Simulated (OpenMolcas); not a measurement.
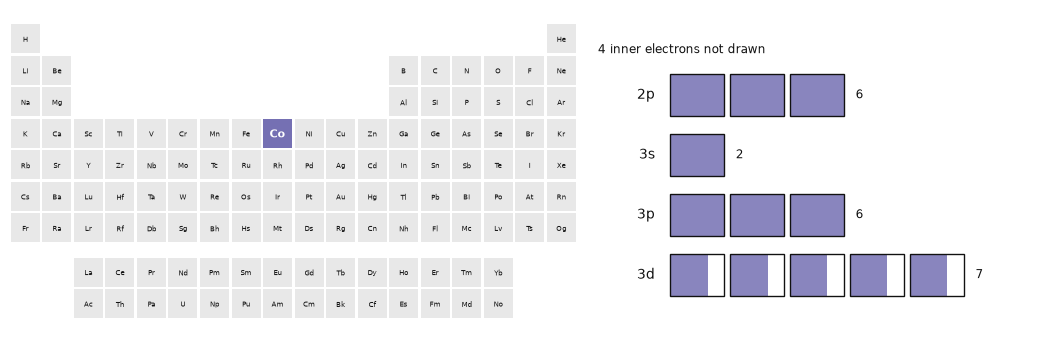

*Left, the place of cobalt in the periodic table; right, the outer shells of the leading configuration of the lowest level: a box for each of the 2l + 1 orbitals, shaded by the share of the shell that is filled, with the electron count at the right.*

Run report: Co²⁺, multiconfigurational calculation (part 1 of 2)

- system: Co²⁺, among 5 point charges of −2.08 e at 1.92 Å, trigonal bipyramid (D3h), axial distortion 0.88, whose field is part of the energies.
- method: state-averaged CASSCF, active space 7 electrons in the shell 3d, basis ANO-RCC-VTZP, DKH2 scalar Hamiltonian, spin-orbit coupling by RASSI with atomic mean-field integrals (OpenMolcas)

## Input file
```
&GATEWAY
Coord
1

Co 0.0 0.0 0.0
Basis=ANO-RCC-VTZP
Group=NoSym
NoMove
AngMom=0.0 0.0 0.0
AMFI
XField
5 Angstrom 0
1.920000 0.000000 0.000000 -2.080000
-0.960000 1.662769 0.000000 -2.080000
-0.960000 -1.662769 0.000000 -2.080000
0.000000 0.000000 1.689600 -2.080000
0.000000 0.000000 -1.689600 -2.080000
&SEWARD
&RASSCF
FileOrb=start.orb
Symmetry=1
Spin=4
nActEl=7 0 0
Inactive=9
Ras2=5
CIRoot=10 10 1
SDav=10
CIMx=300
Iter=120 100
PrWF=0.3
OrbListing=Nothing
MaxOrb=0
SupSym
1
15 10 11 12 13 14 27 28 29 30 31 32 33 34 35 36
>>> COPY $Project.JobIph JOB001
&RASSCF
FileOrb=start.orb
Symmetry=1
Spin=2
nActEl=7 0 0
Inactive=9
Ras2=5
CIRoot=40 40 1
SDav=40
CIMx=300
Iter=120 100
PrWF=0.3
OrbListing=Nothing
MaxOrb=0
SupSym
1
15 10 11 12 13 14 27 28 29 30 31 32 33 34 35 36
>>> COPY $Project.JobIph JOB002
&RASSI
NrOfJobIphs=2 10 40
1 2 3 4 5 6 7 8 9 10
1 2 3 4 5 6 7 8 9 10 11 12 13 14 15 16 17 18 19 20 21 22 23 24 25 26 27
28 29 30 31 32 33 34 35 36 37 38 39 40
IphNames
JOB001
JOB002
EJob
SpinOrbit
DIPRint=1.0
SOCoupling=1000.0
Subsets=2
Property=9
'ANGMOM' 1 'ANGMOM' 2 'ANGMOM' 3 'MLTPL  1' 1 'MLTPL  1' 2 'MLTPL  1' 3
'AMFI' 1 'AMFI' 2 'AMFI' 3
SOProperty=3
'ANGMOM' 1 'ANGMOM' 2 'ANGMOM' 3
```

The file start.orb holds starting orbitals from an earlier step. A driver script formed the levels outside the program, from RASSI's spin-orbit matrix and the active-space energies, averaged over the components of each term or state.

Command:
```bash
OMP_NUM_THREADS=1 MOLCAS_MEM=1689 MOLCAS_PROJECT=a pymolcas a.inp > a.log  # once for each step of the input, in one work folder
```

## Log (extracts)
```
--- SEWARD ---
Basis set label: CO.ANO-RCC...6S5P3D2F1G.

      Electronic valence basis set:
      ------------------
      Associated Effective Charge  27.000000 au
      Associated Actual Charge     27.000000 au
      Nuclear Model: Point charge

      Shell  nPrim  nBasis  Cartesian Spherical Contaminant
         s      21       6        X
         p      15       5        X
         d      10       3                 X
         f       6       2                 X
         g       4       1                 X
                  Relativistic Douglas-Kroll-Hess integrals:
                    - DKH order of Hamiltonian: 2
                    - DKH order of Properties : 0
                  Atomic mean-field integrals
--- RASSCF ---
Wave function specifications:
      -----------------------------

      Number of closed shell electrons          18
      Number of electrons in active shells       7
      Max number of holes in RAS1 space          0
      Max nr of electrons in RAS3 space          0
      Number of inactive orbitals                9
      Number of active orbitals                  5
      Number of secondary orbitals              45
      Spin quantum number                      1.5
      State symmetry                             1
Orbital specifications:
      -----------------------

      Symmetry species                           1
                                                 a
      Frozen orbitals                            0
      Inactive orbitals                          9
      Active orbitals                            5
      RAS1 orbitals                              0
      RAS2 orbitals                              5
      RAS3 orbitals                              0
      Secondary orbitals                        45
      Deleted orbitals                           0
      Number of basis functions                 59
      Number of CSFs                            10
      Number of root(s) required                10
      Iter CI   SX   CI       RASSCF       Energy    max ROT     max BLB   max BLB  Level Ln srch  Step   QN
          iter iter root      energy       change     param      element    value   shift minimum  type update
 Nr of preliminary CI iterations:   1
      Total energies have been shifted. Add                -1000.00 au
        1   1   12    0  -396.99196928    0.00E+00  -9.17E-02   12  29 1  2.98E-01*  0.34   0.00    SX    NO
        2   1   13    0  -397.03310052   -4.11E-02*  6.43E-02    8  22 1  1.79E-01*  0.54   0.00    SX    NO
        3   1   13    0  -397.05325198   -2.02E-02*  5.28E-02    9  23 1 -1.09E-01*  0.36   0.00    SX    NO
        4   1   12    0  -397.06642258   -1.32E-02*  9.12E-02    8  22 1  5.86E-02*  0.42   0.00    SX    NO
        5   1   13    0  -397.07448893   -8.07E-03* -2.90E-02    9  23 1 -8.10E-02*  0.26   0.73    QN   YES
        6   1   13    0  -397.08190588   -7.42E-03*  3.06E-02   10  27 1  3.39E-02*  0.27   2.19    LS   YES
        7   1   12    0  -397.08486315   -2.96E-03*  5.28E-02   13  30 1 -2.27E-02*  0.28   1.12    QN   YES
        8   1   11    0  -397.08654962   -1.69E-03* -1.62E-02   11  33 1  8.63E-03*  0.23   0.88    QN   YES
        9   1   11    0  -397.08713711   -5.87E-04* -7.05E-03   10  32 1  2.27E-03*  0.24   1.45    LS   YES
       10   1   11    0  -397.08719624   -5.91E-05* -2.45E-03    9  40 1  2.72E-03*  0.24   1.02    QN   YES
       11   1    9    0  -397.08720688   -1.06E-05*  5.70E-04    9  40 1  5.29E-04*  0.24   1.06    QN   YES
       12   1    7    0  -397.08720754   -6.61E-07*  8.51E-05    5  23 1 -1.76E-04*  0.24   0.99    QN   YES
       13   1    7    0  -397.08720757   -2.81E-08*  2.04E-05    9  26 1 -3.35E-05   0.24   1.18    QN   YES
       14   1    4    0  -397.08720757   -1.00E-09   2.33E-06    5  23 1  2.35E-06   0.24   1.03    QN   YES
      Convergence after 14 iterations
       15   1    4    0  -397.08720757   -1.82E-12   2.33E-06   13  30 1 -6.06E-07   0.24   1.03    QN   YES
      Natural orbitals and occupation numbers for root  1
      sym 1:   1.499993   1.500007   1.000000   1.500007   1.499993
      Natural orbitals and occupation numbers for root  2
      sym 1:   1.499993   1.499993   1.000000   1.500007   1.500007
      Natural orbitals and occupation numbers for root  3
      sym 1:   1.162371   1.837629   1.000000   1.837629   1.162371
::    RASSCF root number  1 Total energy:  -1397.13458873
::    RASSCF root number  2 Total energy:  -1397.13458873
::    RASSCF root number  3 Total energy:  -1397.12215163
::    RASSCF root number  4 Total energy:  -1397.12153256
::    RASSCF root number  5 Total energy:  -1397.12153255
::    RASSCF root number  6 Total energy:  -1397.07186085
::    RASSCF root number  7 Total energy:  -1397.07186084
::    RASSCF root number  8 Total energy:  -1397.04508426
::    RASSCF root number  9 Total energy:  -1397.02443798
::    RASSCF root number 10 Total energy:  -1397.02443760
--- RASSCF ---
Wave function specifications:
      -----------------------------

      Number of closed shell electrons          18
      Number of electrons in active shells       7
      Max number of holes in RAS1 space          0
      Max nr of electrons in RAS3 space          0
      Number of inactive orbitals                9
      Number of active orbitals                  5
      Number of secondary orbitals              45
      Spin quantum number                      0.5
      State symmetry                             1
Orbital specifications:
      -----------------------

      Symmetry species                           1
                                                 a
      Frozen orbitals                            0
      Inactive orbitals                          9
      Active orbitals                            5
      RAS1 orbitals                              0
      RAS2 orbitals                              5
      RAS3 orbitals                              0
      Secondary orbitals                        45
      Deleted orbitals                           0
      Number of basis functions                 59
      Number of CSFs                            40
      Number of root(s) required                40
      Iter CI   SX   CI       RASSCF       Energy    max ROT     max BLB   max BLB  Level Ln srch  Step   QN
          iter iter root      energy       change     param      element    value   shift minimum  type update
 Nr of preliminary CI iterations:   1
      Total energies have been shifted. Add                -1000.00 au
        1   1    9    0  -396.97337748    0.00E+00   1.93E-02   12  29 1 -1.45E-02*  0.25   0.00    SX    NO
        2   1   13    0  -396.97314447    2.33E-04*  2.85E-02    9  23 1 -2.79E-02*  0.21   0.00    SX    NO
        3   1   13    0  -396.97199084    1.15E-03* -4.28E-02    9  23 1  4.06E-02*  0.27   0.00    SX    NO
        4   1   13    0  -396.96951607    2.47E-03* -7.05E-02    9  23 1 -6.39E-02*  0.18   0.00    SX    NO
        5   1   13    0  -396.96236006    7.16E-03*  5.14E-02    9  23 1  1.02E-01*  0.33   0.37    SX   YES
        6   1   13    0  -396.97289124   -1.05E-02* -1.17E-02    9  23 1 -3.42E-02*  0.21   0.78    QN   YES
        7   1   10    0  -396.97381365   -9.22E-04* -4.21E-03   11  28 1 -2.48E-03*  0.24   0.89    QN   YES
        8   1   10    0  -396.97384859   -3.49E-05*  1.22E-03    9  40 1 -5.55E-04*  0.23   1.20    QN   YES
        9   1    9    0  -396.97385092   -2.34E-06*  1.47E-04   14  31 1  2.25E-04*  0.23   1.16    QN   YES
       10   1    7    0  -396.97385108   -1.60E-07* -7.36E-05   14  31 1  4.88E-05   0.23   1.24    QN   YES
       11   1    6    0  -396.97385110   -1.66E-08* -3.52E-05   14  36 1  1.21E-05   0.23   1.24    QN   YES
       12   1    6    0  -396.97385110   -1.96E-09   1.12E-05   12  29 1 -6.68E-06   0.23   1.27    QN   YES
      Convergence after 12 iterations
       13   1    6    0  -396.97385110   -2.71E-10   1.12E-05   11  28 1  3.28E-06   0.23   1.27    QN   YES
      Natural orbitals and occupation numbers for root  1
      sym 1:   1.514530   1.442717   1.525036   1.550597   0.967120
      Natural orbitals and occupation numbers for root  2
      sym 1:   1.514535   1.550601   1.525033   1.442713   0.967118
      Natural orbitals and occupation numbers for root  3
      sym 1:   1.500013   1.499987   1.488508   1.488534   1.022958
::    RASSCF root number  1 Total energy:  -1397.05401577
::    RASSCF root number  2 Total energy:  -1397.05401465
::    RASSCF root number  3 Total energy:  -1397.04352754
::    RASSCF root number  4 Total energy:  -1397.04352754
::    RASSCF root number  5 Total energy:  -1397.03918965
::    RASSCF root number  6 Total energy:  -1397.03918965
::    RASSCF root number  7 Total energy:  -1397.03544298
::    RASSCF root number  8 Total energy:  -1397.02650473
::    RASSCF root number  9 Total energy:  -1397.02650310
::    RASSCF root number 10 Total energy:  -1397.02375545
::    RASSCF root number 11 Total energy:  -1397.02375545
::    RASSCF root number 12 Total energy:  -1397.02188330
::    RASSCF root number 13 Total energy:  -1397.02188330
::    RASSCF root number 14 Total energy:  -1397.01315145
::    RASSCF root number 15 Total energy:  -1397.01315145
::    RASSCF root number 16 Total energy:  -1397.01164222
::    RASSCF root number 17 Total energy:  -1396.99784706
::    RASSCF root number 18 Total energy:  -1396.99784706
::    RASSCF root number 19 Total energy:  -1396.99527358
::    RASSCF root number 20 Total energy:  -1396.99527177
::    RASSCF root number 21 Total energy:  -1396.99288360
::    RASSCF root number 22 Total energy:  -1396.98822074
::    RASSCF root number 23 Total energy:  -1396.98822074
::    RASSCF root number 24 Total energy:  -1396.98730627
::    RASSCF root number 25 Total energy:  -1396.98015527
::    RASSCF root number 26 Total energy:  -1396.98015527
::    RASSCF root number 27 Total energy:  -1396.97452790
::    RASSCF root number 28 Total energy:  -1396.97452019
::    RASSCF root number 29 Total energy:  -1396.93166131
::    RASSCF root number 30 Total energy:  -1396.93112177
```

(Continued in part 2.) Outcome of the run: converged.

Timing: the OpenMolcas run behind this took 14 s (wall time) on one thread (processor not recorded).
